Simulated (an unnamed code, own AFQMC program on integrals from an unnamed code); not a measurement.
# AlBSi (triplet): quantum Monte Carlo beside coupled cluster, cc-pVDZ

Aim: compute AlBSi (triplet) with auxiliary-field quantum Monte Carlo on the same integrals as coupled cluster, and set the energies side by side.

Method: cc-pVDZ, frozen cores; program: unnamed code, Gaussian basis, and an in-house AFQMC program on its integrals; all values are calculated.

To be run: PBE (unrestricted); r2SCAN (unrestricted); PBE0 (unrestricted); B3LYP (unrestricted); wB97M-V (unrestricted); B2PLYP (unrestricted); CCSD(T) on UHF; CCSDT(Q) on UHF; CCSD(T) on UHF; MP2 on UHF; Phaseless AFQMC, CISD trial on UHF; Free-projection AFQMC, CISD trial on UHF; CCSD(T) on ROHF; CCSDT(Q) on ROHF; Phaseless AFQMC, CISD trial on ROHF; Phaseless AFQMC, single-determinant trial on ROHF; Free-projection AFQMC, CISD trial on ROHF.

6 further runs of the same task are left out: 6 that didn't finish.

## Step 1: What is computed

The geometry is a PBE0/def2-TZVP stationary point (not a proven minimum) of the parent state, kept for this charge and spin.

3 atoms, charge 0, spin multiplicity 3.

Atoms are counted from 1 here; the program's logs count them from 0.

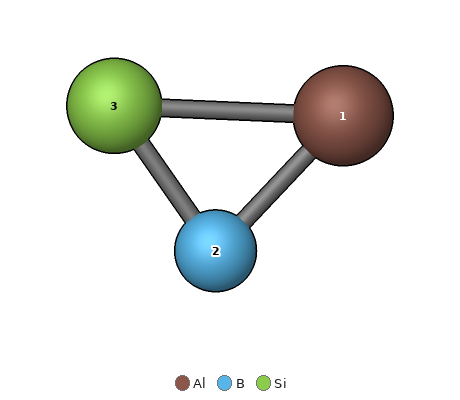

The structure; aluminium brown, boron blue, silicon green; atoms are numbered from 1 in the order of the file.

## Step 2: PBE (unrestricted)

in.yaml

```yaml
crystal:
  periodic: [false, false, false]
  atoms:
    - {symbol: Al, position_ang: [0.000000, -0.235516, 1.239346]}
    - {symbol: B, position_ang: [0.000000, 1.236586, -0.048093]}
    - {symbol: Si, position_ang: [0.000000, -0.249742, -1.172118]}
basis:
  gaussian: {orbitals: cc-pVDZ}
magnetization: {spin_polarized: true, initial_magnetization: 2}
hamiltonian: {xc: {name: PBE}}
output: {orbitals: {seedname: orbitals}}
```

Command:

```sh
$ dft run in.yaml --threads 1 --pin off --events-out ev --progress --plain --max-ram 1843MiB
```

The program printed:

```text
Functional definition: PBE
  name "PBE"
  cite "Perdew, Burke & Ernzerhof, Phys. Rev. Lett. 77, 3865 (1996) doi:10.1103/PhysRevLett.77.3865"
  parent pbe
  parameter kappa = 0.804
  parameter beta = 0.06672455060314922
  exchange = pbe_x(kappa = kappa, mu = beta*pi^2/3)
  correlation = pbe_c(beta = beta)
645 factors; their error is unknown
mean field evaluation 1: about -15128.4195 eV, gradient 3.4e1 eV
mean field evaluation 2: about -15086.3377 eV, gradient 5.6e1 eV
mean field evaluation 4: about -15134.8159 eV, gradient 1.7e1 eV
mean field evaluation 8: about -15137.5677 eV, gradient 9.7e-2 eV
mean field evaluation 16: about -15137.5349 eV, gradient 8.9e-4 eV
mean field evaluation 32: about -15137.0773 eV, gradient 1.5e0 eV
mean field evaluation 64: about -15136.4803 eV, gradient 1.9e0 eV
mean field -15137.53486449 eV, -556.2941456804 hartree, gradient 4.4e-5 eV, S^2 2.013787; 7 other end points of the search recorded, 0 dependent functions left out
reference -15137.53489352 eV, -556.2941467472 hartree; 17, 15 occupied and 33, 35 virtual orbitals, 645 factors
Total energy: -15137.53489352 eV, -556.2941467472 hartree
```

Run time: 4.6 s. Hardware: 1 thread of Arm Neoverse V2, shared host; peak memory 0.35 GiB.

From the report: ⟨S²⟩ of the determinant 2.014 (pure triplet: 2.00).

## Step 3: r2SCAN (unrestricted)

Edit in.yaml of step 2 so:

```diff
@@ -9,3 +9,2 @@
 magnetization: {spin_polarized: true, initial_magnetization: 2}
-hamiltonian: {xc: {name: PBE}}
-output: {orbitals: {seedname: orbitals}}
+hamiltonian: {xc: {name: r2SCAN}}
```

The command is unchanged.

The program printed (excerpt; [...] marks lines left out):

```text
Functional definition: r2SCAN
  name "r2SCAN"
  cite "Furness, Kaplan, Ning, Perdew & Sun, J. Phys. Chem. Lett. 11, 8208 (2020) doi:10.1021/acs.jpclett.0c02405"
  cite "Furness, Kaplan, Ning, Perdew & Sun, J. Phys. Chem. Lett. 11, 9248 (2020) doi:10.1021/acs.jpclett.0c03077"
  parent r2scan
[...]
645 factors; their error is unknown
[...]
mean field -15144.30699215 eV, -556.5430167817 hartree, gradient 2.1e-5 eV, S^2 2.042596; 9 other end points of the search recorded, 0 dependent functions left out
reference -15144.30700338 eV, -556.5430171943 hartree; 17, 15 occupied and 33, 35 virtual orbitals, 645 factors
Total energy: -15144.30700338 eV, -556.5430171943 hartree
```

Wall time 11 s (1 thread of Arm Neoverse V2, shared host); peak memory 0.35 GiB.

From the report: ⟨S²⟩ of the determinant 2.043 (pure triplet: 2.00).

## Step 4: PBE0 (unrestricted)

Edit in.yaml of step 3 so:

```diff
@@ -9,2 +9,3 @@
 magnetization: {spin_polarized: true, initial_magnetization: 2}
-hamiltonian: {xc: {name: r2SCAN}}
+hamiltonian: {xc: {name: PBE0}}
+output: {orbitals: {seedname: orbitals}}
```

Same command.

The program printed (excerpt; [...] marks lines left out):

```text
Functional definition: PBE0
  name "PBE0"
  cite "Adamo & Barone, J. Chem. Phys. 110, 6158 (1999) doi:10.1063/1.478522"
  cite "Perdew, Burke & Ernzerhof, Phys. Rev. Lett. 77, 3865 (1996) doi:10.1103/PhysRevLett.77.3865"
  parent pbe
[...]
500 factors; integrals over basis functions are off by at most 7.7e-4 eV
[...]
mean field -15138.81627392 eV, -556.3412366082 hartree, gradient 3.4e-5 eV, S^2 2.028213; 4 other end points of the search recorded, 0 dependent functions left out
reference -15138.81629571 eV, -556.3412374092 hartree; 17, 15 occupied and 33, 35 virtual orbitals, 500 factors
Total energy: -15138.81629571 eV, -556.3412374092 hartree
```

Wall time 2.4 s (1 thread of Arm Neoverse V2, shared host); peak memory 0.35 GiB.

From the report: ⟨S²⟩ of the determinant 2.028 (pure triplet: 2.00).

## Step 5: B3LYP (unrestricted)

Edit in.yaml of step 4 so:

```diff
@@ -9,3 +9,2 @@
 magnetization: {spin_polarized: true, initial_magnetization: 2}
-hamiltonian: {xc: {name: PBE0}}
-output: {orbitals: {seedname: orbitals}}
+hamiltonian: {xc: {name: B3LYP}}
```

Launched as before.

The program printed (excerpt; [...] marks lines left out):

```text
Functional definition: B3LYP
  name "B3LYP"
  cite "Stephens, Devlin, Chabalowski & Frisch, J. Phys. Chem. 98, 11623 (1994) doi:10.1021/j100096a001"
  cite "Becke, Phys. Rev. A 38, 3098 (1988) doi:10.1103/PhysRevA.38.3098"
  cite "Lee, Yang & Parr, Phys. Rev. B 37, 785 (1988) doi:10.1103/PhysRevB.37.785"
  cite "Vosko, Wilk & Nusair, Can. J. Phys. 58, 1200 (1980) doi:10.1139/p80-159"
[...]
500 factors; integrals over basis functions are off by at most 7.7e-4 eV
[...]
mean field -15147.06480822 eV, -556.6443646529 hartree, gradient 5.1e-6 eV, S^2 2.017559; 3 other end points of the search recorded, 0 dependent functions left out
reference -15147.06499670 eV, -556.6443715793 hartree; 17, 15 occupied and 33, 35 virtual orbitals, 500 factors
Total energy: -15147.06499670 eV, -556.6443715793 hartree
```

It took 2.2 s on 1 thread of Arm Neoverse V2, shared host; peak memory 0.35 GiB.

From the report: ⟨S²⟩ of the determinant 2.018 (pure triplet: 2.00).

## Step 6: wB97M-V (unrestricted)

Edit in.yaml of step 5 so:

```diff
@@ -9,2 +9,3 @@
 magnetization: {spin_polarized: true, initial_magnetization: 2}
-hamiltonian: {xc: {name: B3LYP}}
+hamiltonian: {xc: {name: wB97M-V}}
+output: {orbitals: {seedname: orbitals}}
```

Same command.

The program printed (excerpt; [...] marks lines left out):

```text
Functional definition: wB97M-V
  name "wB97M-V"
  cite "Mardirossian & Head-Gordon, J. Chem. Phys. 144, 214110 (2016) doi:10.1063/1.4952647"
  cite "Becke, J. Chem. Phys. 107, 8554 (1997) doi:10.1063/1.475007"
  cite "Vydrov & Van Voorhis, J. Chem. Phys. 133, 244103 (2010) doi:10.1063/1.3521275"
  # Of w^i u^j: cxij and so on, Table III.
[...]
  gx(w, u) = 1 - cx + cx01*u + cx10*w
  gss(w, u) = css00 + css04*u^4 + css10*w + css20*w^2 + css43*w^4*u^3
  gos(w, u) = cos00 + cos10*w + (cos20 + cos21*u)*w^2 + (cos60 + cos61*u)*w^6
[...]
      + integral(e_c_pw_mod_opposite_spin*gos(b97_w_opposite, b97_u_opposite)) + vv10(b, c)
500 factors; integrals over basis functions are off by at most 7.7e-4 eV
175 factors; integrals over basis functions are off by at most 5.0e-6 eV
[...]
mean field -15144.80521695 eV, -556.5613262054 hartree, gradient 2.0e-5 eV, S^2 2.018225; 5 other end points of the search recorded, 0 dependent functions left out
reference -15144.80524880 eV, -556.5613273757 hartree; 17, 15 occupied and 33, 35 virtual orbitals, 500 factors
Total energy: -15144.80524880 eV, -556.5613273757 hartree
```

It took 12 s on 1 thread of Arm Neoverse V2, shared host; peak memory 0.35 GiB.

From the report: ⟨S²⟩ of the determinant 2.018 (pure triplet: 2.00).

## Step 7: B2PLYP (unrestricted)

Edit in.yaml of step 6 so:

```diff
@@ -9,3 +9,3 @@
 magnetization: {spin_polarized: true, initial_magnetization: 2}
-hamiltonian: {xc: {name: wB97M-V}}
-output: {orbitals: {seedname: orbitals}}
+hamiltonian: {xc: {name: B2PLYP}}
+correlation: {electrons: outside_noble_gas}
```

Same command.

The program printed (excerpt; [...] marks lines left out):

```text
Functional definition: B2PLYP
  name "B2PLYP"
  cite "Grimme, J. Chem. Phys. 124, 034108 (2006) doi:10.1063/1.2148954"
  cite "Becke, Phys. Rev. A 38, 3098 (1988) doi:10.1103/PhysRevA.38.3098"
  cite "Lee, Yang & Parr, Phys. Rev. B 37, 785 (1988) doi:10.1103/PhysRevB.37.785"
[...]
500 factors; integrals over basis functions are off by at most 7.7e-4 eV
[...]
mean field -15136.61803579 eV, -556.2604528471 hartree, gradient 6.7e-6 eV, S^2 2.051439; 6 other end points of the search recorded, 0 dependent functions left out
11 core orbitals not correlated: weight in the atoms' cores, before any rotation towards them, 1.000 or more for the frozen orbitals, at most 0.000 for the correlated occupied ones
reference -15136.61815508 eV, -556.2604572309 hartree; 6, 4 occupied and 33, 35 virtual orbitals, 500 factors
second order -7.52627702 eV of doubles, -0.00000000 eV of singles
Total energy: -15138.65024988 eV, -556.3351353372 hartree
```

Wall time 4.1 s (1 thread of Arm Neoverse V2, shared host); peak memory 0.35 GiB.

From the report: ⟨S²⟩ of the determinant 2.051 (pure triplet: 2.00).

## Step 8: CCSD(T) on UHF

Edit in.yaml of step 7 so:

```diff
@@ -9,3 +9,2 @@
 magnetization: {spin_polarized: true, initial_magnetization: 2}
-hamiltonian: {xc: {name: B2PLYP}}
-correlation: {electrons: outside_noble_gas}
+correlation: {method: ccsd_t, electrons: outside_noble_gas, hamiltonian_folder: ham}
```

The command is unchanged.

The program printed (excerpt; [...] marks lines left out):

```text
Functional definition: HF
  name "HF"
  cite "Fock, Z. Phys. 61, 126 (1930) doi:10.1007/BF01340294"
  parent pbe
[...]
500 factors; integrals over basis functions are off by at most 7.7e-4 eV
[...]
mean field -15112.56841222 eV, -555.3766454823 hartree, gradient 7.4e-6 eV, S^2 2.345914; 23 other end points of the search recorded, 0 dependent functions left out
determinant -15112.56841222 eV, -555.3766454823 hartree, with singles and doubles -15118.63806723 eV, -555.5997011899 hartree
determinant -15112.32790718 eV, -555.3678070853 hartree, with singles and doubles -15118.06151666 eV, -555.5785133471 hartree
determinant -15112.15086991 eV, -555.3613010854 hartree, with singles and doubles -15118.06018175 eV, -555.5784642901 hartree
determinant -15112.03678194 eV, -555.3571084300 hartree, with singles and doubles -15118.11798190 eV, -555.5805884064 hartree
[...]
determinant -15109.57070127 eV, -555.2664816367 hartree, with singles and doubles -15115.66207926 eV, -555.4903356490 hartree
determinant -15109.53029855 eV, -555.2649968642 hartree, with singles and doubles -15115.17764378 eV, -555.4725329734 hartree
determinant -15112.56841222 eV, -555.3766454823 hartree, with singles and doubles -15118.64976937 eV, -555.6001312353 hartree
determinant -15112.03678194 eV, -555.3571084300 hartree, with singles and doubles -15118.13360935 eV, -555.5811627044 hartree
11 core orbitals not correlated: weight in the atoms' cores, before any rotation towards them, 1.000 or more for the frozen orbitals, at most 0.000 for the correlated occupied ones
reference -15112.56841222 eV, -555.3766454823 hartree; 6, 4 occupied and 33, 35 virtual orbitals, 500 factors
second order -5.14049932 eV of doubles, -0.00000000 eV of singles
cycle   1  -6.08135899 eV  change   -1.8e-6 eV  update   4.7e-6
perturbative correction -0.46479143 eV, -0.0170807701 hartree
Total energy: -15119.11456264 eV, -555.6172120730 hartree
```

Run time: 11 s. Hardware: 1 thread of Arm Neoverse V2, shared host; peak memory 0.35 GiB.

From the report: ⟨S²⟩ of the determinant 2.346 (pure triplet: 2.00); correlation -6.5462 eV; T1 0.070; largest double amplitude 0.08.

This run also writes the integrals to the folder ham.

## Step 9: CCSDT(Q) on UHF

Edit in.yaml of step 8 so:

```diff
@@ -9,2 +9,2 @@
 magnetization: {spin_polarized: true, initial_magnetization: 2}
-correlation: {method: ccsd_t, electrons: outside_noble_gas, hamiltonian_folder: ham}
+correlation: {method: ccsdt_q, electrons: outside_noble_gas}
```

Launched as before.

The program printed (excerpt; [...] marks lines left out):

```text
Functional definition: HF
  name "HF"
  cite "Fock, Z. Phys. 61, 126 (1930) doi:10.1007/BF01340294"
  parent pbe
[...]
957 factors; integrals over basis functions are off by at most 1.7e-7 eV
[...]
mean field -15112.56846116 eV, -555.3766472810 hartree, gradient 7.6e-6 eV, S^2 2.345917; 23 other end points of the search recorded, 0 dependent functions left out
determinant -15112.56846116 eV, -555.3766472810 hartree, with singles and doubles -15118.63811738 eV, -555.5997030328 hartree
determinant -15112.32795539 eV, -555.3678088569 hartree, with singles and doubles -15118.06157134 eV, -555.5785153565 hartree
determinant -15112.15091966 eV, -555.3613029138 hartree, with singles and doubles -15118.06023589 eV, -555.5784662798 hartree
determinant -15112.03683016 eV, -555.3571102019 hartree, with singles and doubles -15118.11803685 eV, -555.5805904257 hartree
[...]
determinant -15109.53033839 eV, -555.2649983283 hartree, with singles and doubles -15115.17769749 eV, -555.4725349475 hartree
determinant -15112.56846116 eV, -555.3766472810 hartree, with singles and doubles -15118.64981896 eV, -555.6001330578 hartree
determinant -15112.03683016 eV, -555.3571102019 hartree, with singles and doubles -15118.13366350 eV, -555.5811646947 hartree
11 core orbitals not correlated: weight in the atoms' cores, before any rotation towards them, 1.000 or more for the frozen orbitals, at most 0.000 for the correlated occupied ones
reference -15112.56846116 eV, -555.3766472810 hartree; 6, 4 occupied and 33, 35 virtual orbitals, 957 factors
second order -5.14051011 eV of doubles, -0.00000000 eV of singles
cycle   1  -5.50789261 eV  change   -3.7e-1 eV  update   1.3e-1
[...]
cycle  26  -6.61739232 eV  change   -6.5e-7 eV  update   1.0e-6
perturbative correction -0.05998013 eV, -0.0022042293 hartree
Total energy: -15119.24583362 eV, -555.6220361926 hartree
```

It took 34 s on 1 thread of Arm Neoverse V2, shared host; peak memory 0.35 GiB.

From the report: ⟨S²⟩ of the determinant 2.346 (pure triplet: 2.00); correlation -6.6774 eV; T1 0.080; largest double amplitude 0.10.

## Step 10: CCSD(T) on UHF

Edit in.yaml of step 9 so:

```diff
@@ -7,4 +7,4 @@
 basis:
-  gaussian: {orbitals: cc-pVDZ}
+  gaussian: {orbitals: def2-TZVPP}
 magnetization: {spin_polarized: true, initial_magnetization: 2}
-correlation: {method: ccsdt_q, electrons: outside_noble_gas}
+correlation: {method: ccsd_t, electrons: outside_noble_gas}
```

The command is unchanged.

The program printed (excerpt; [...] marks lines left out):

```text
Functional definition: HF
  name "HF"
  cite "Fock, Z. Phys. 61, 126 (1930) doi:10.1007/BF01340294"
  parent pbe
[...]
704 factors; integrals over basis functions are off by at most 9.6e-4 eV
[...]
mean field -15112.97108590 eV, -555.3914434669 hartree, gradient 8.1e-6 eV, S^2 2.390417; 24 other end points of the search recorded, 0 dependent functions left out
determinant -15112.97108590 eV, -555.3914434669 hartree, with singles and doubles -15120.02482001 eV, -555.6506634146 hartree
determinant -15112.76350364 eV, -555.3838149597 hartree, with singles and doubles -15119.47670564 eV, -555.6305205827 hartree
determinant -15112.45609727 eV, -555.3725179842 hartree, with singles and doubles -15119.59229591 eV, -555.6347684469 hartree
determinant -15111.81036120 eV, -555.3487876213 hartree, with singles and doubles -15118.65179411 eV, -555.6002056435 hartree
[...]
determinant -15109.49771818 eV, -555.2637995576 hartree, with singles and doubles -15116.47533335 eV, -555.5202221857 hartree
determinant -15112.97108590 eV, -555.3914434669 hartree, with singles and doubles -15119.96771870 eV, -555.6485649801 hartree
determinant -15112.76350364 eV, -555.3838149597 hartree, with singles and doubles -15119.44888047 eV, -555.6294980268 hartree
determinant -15112.45609727 eV, -555.3725179842 hartree, with singles and doubles -15119.49324499 eV, -555.6311283926 hartree
11 core orbitals not correlated: weight in the atoms' cores, before any rotation towards them, 1.000 or more for the frozen orbitals, at most 0.000 for the correlated occupied ones
reference -15112.97108590 eV, -555.3914434669 hartree; 6, 4 occupied and 98, 100 virtual orbitals, 704 factors
second order -6.10823003 eV of doubles, -0.00000000 eV of singles
cycle   1  -6.99663404 eV  change   -1.2e-6 eV  update   3.3e-6
perturbative correction -0.60819023 eV, -0.0223505786 hartree
Total energy: -15120.57591017 eV, -555.6709156042 hartree
```

Run time: 77 s. Hardware: 1 thread of Arm Neoverse V2, shared host; peak memory 0.8 GiB.

From the report: ⟨S²⟩ of the determinant 2.390 (pure triplet: 2.00); correlation -7.6048 eV; T1 0.072; largest double amplitude 0.07.

## Step 11: MP2 on UHF

Edit in.yaml of step 10 so:

```diff
@@ -7,4 +7,4 @@
 basis:
-  gaussian: {orbitals: def2-TZVPP}
+  gaussian: {orbitals: "def2-QZVPP.json"}
 magnetization: {spin_polarized: true, initial_magnetization: 2}
-correlation: {method: ccsd_t, electrons: outside_noble_gas}
+correlation: {method: mp2, electrons: outside_noble_gas}
```

Launched as before.

The program printed (excerpt; [...] marks lines left out):

```text
Functional definition: HF
  name "HF"
  cite "Fock, Z. Phys. 61, 126 (1930) doi:10.1007/BF01340294"
  parent pbe
[...]
1174 factors; integrals over basis functions are off by at most 7.3e-4 eV
[...]
mean field -15113.38691068 eV, -555.4067247461 hartree, gradient 4.5e-6 eV, S^2 2.395729; 15 other end points of the search recorded, 0 dependent functions left out
11 core orbitals not correlated: weight in the atoms' cores, before any rotation towards them, 1.000 or more for the frozen orbitals, at most 0.000 for the correlated occupied ones
reference -15113.38691068 eV, -555.4067247461 hartree; 6, 4 occupied and 180, 182 virtual orbitals, 1174 factors
second order -6.51484485 eV of doubles, -0.00000000 eV of singles
Total energy: -15119.90175554 eV, -555.6461408785 hartree
```

Run time: 38 s. Hardware: 1 thread of Arm Neoverse V2, shared host; peak memory 0.46 GiB.

From the report: ⟨S²⟩ of the determinant 2.396 (pure triplet: 2.00).

## Step 12: Phaseless AFQMC, CISD trial on UHF

It reads the integrals that the CCSD(T) run on this determinant wrote.

Command:

```sh
$ afqmc ham --method phaseless --trial cisd --walkers 60 --populations 1 --least-time 40 --time-step 0.005 --steps-per-block 50 --equilibration-blocks 28 --max-blocks 300 --target-error 0.00038 --factor-cut 1e-05 --start spin_pure --seed 9104 --release-times 0.24,0.51,0.99,1.62,2.4 --release-step 0.03 --release-every 4 --taylor-order 6
```

The program printed:

```text
orbitals 39  electrons 6 4  factors 310 of 500
reference energy -555.37664548 Eh
CCSD correlation -0.22348600 Eh in 20 cycles, weight of the determinant in the CISD state 0.7507
energy of the start -555.582142 Eh
 block  time / (1/Eh)  mean weight  energy / Eh
     1     0.250  0.9994  -555.586104
     2     0.500  0.9991  -555.591420
     3     0.750  0.9997  -555.596030
     4     1.000  1.0019  -555.599003
     5     1.250  0.9990  -555.600826
     6     1.500  0.9998  -555.604504
     7     1.750  1.0017  -555.610614
     8     2.000  1.0003  -555.607645
     9     2.250  1.0002  -555.608850
    10     2.500  0.9993  -555.607957
    17     4.250  1.0016  -555.610933
    25     6.250  1.0002  -555.612817
    33     8.250  0.9989  -555.612241
    41    10.250  0.9986  -555.611989
    49    12.250  1.0025  -555.633117
    57    14.250  0.9999  -555.616165
    65    16.250  0.9973  -555.626335
    73    18.250  1.0002  -555.615256
    81    20.250  1.0009  -555.630232
    89    22.250  1.0011  -555.615252
    97    24.250  0.9991  -555.607118
   105    26.250  1.0021  -555.611246
   113    28.250  1.0009  -555.611476
   121    30.250  1.0019  -555.614074
   129    32.250  0.9981  -555.613823
   137    34.250  0.9989  -555.614650
   145    36.250  1.0001  -555.624704
   153    38.250  0.9986  -555.614748
   161    40.250  1.0018  -555.630296
   169    42.250  1.0009  -555.610945
   177    44.250  1.0016  -555.609057
   185    46.250  1.0020  -555.622257
   193    48.250  0.9988  -555.612371
   201    50.250  0.9997  -555.610763
   209    52.250  1.0011  -555.625884
   217    54.250  0.9994  -555.633855
   225    56.250  1.0008  -555.617635
   233    58.250  0.9976  -555.608215
   241    60.250  1.0024  -555.619071
   249    62.250  1.0006  -555.617718
   257    64.250  0.9990  -555.619358
   265    66.250  1.0000  -555.627062
   273    68.250  1.0000  -555.612855
   281    70.250  1.0003  -555.618168
   289    72.250  0.9993  -555.617015
   297    74.250  1.0001  -555.609704
   305    76.250  1.0009  -555.620267
   313    78.250  0.9972  -555.620919
   321    80.250  1.0002  -555.616733
blocks merged  error / Eh  count
     1  0.000474  300
     2  0.000623  150
     4  0.000812  75
     8  0.000931  37
    16  0.001002  18
    32  0.001187  9
released: time / (1/Eh)  energy / Eh  error  mean overlap
  0.24  -555.618705  0.000875  1.0008
  0.51  -555.619593  0.000879  0.9975
  0.99  -555.621244  0.000838  0.9873
  1.62  -555.622642  0.001036  0.9829
  2.40  -555.623190  0.001595  0.9563
energy -555.618422 +/- 0.001002 Eh
```

Energy -15119.1475 ± 0.0273 eV. Caveats: constraint bias not in the error; error above the target.

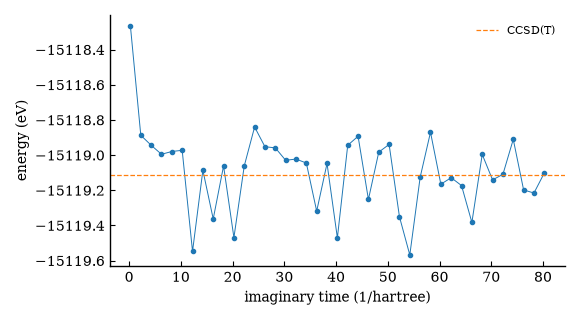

Block energies along the walk.

[end of part 1 of 2]
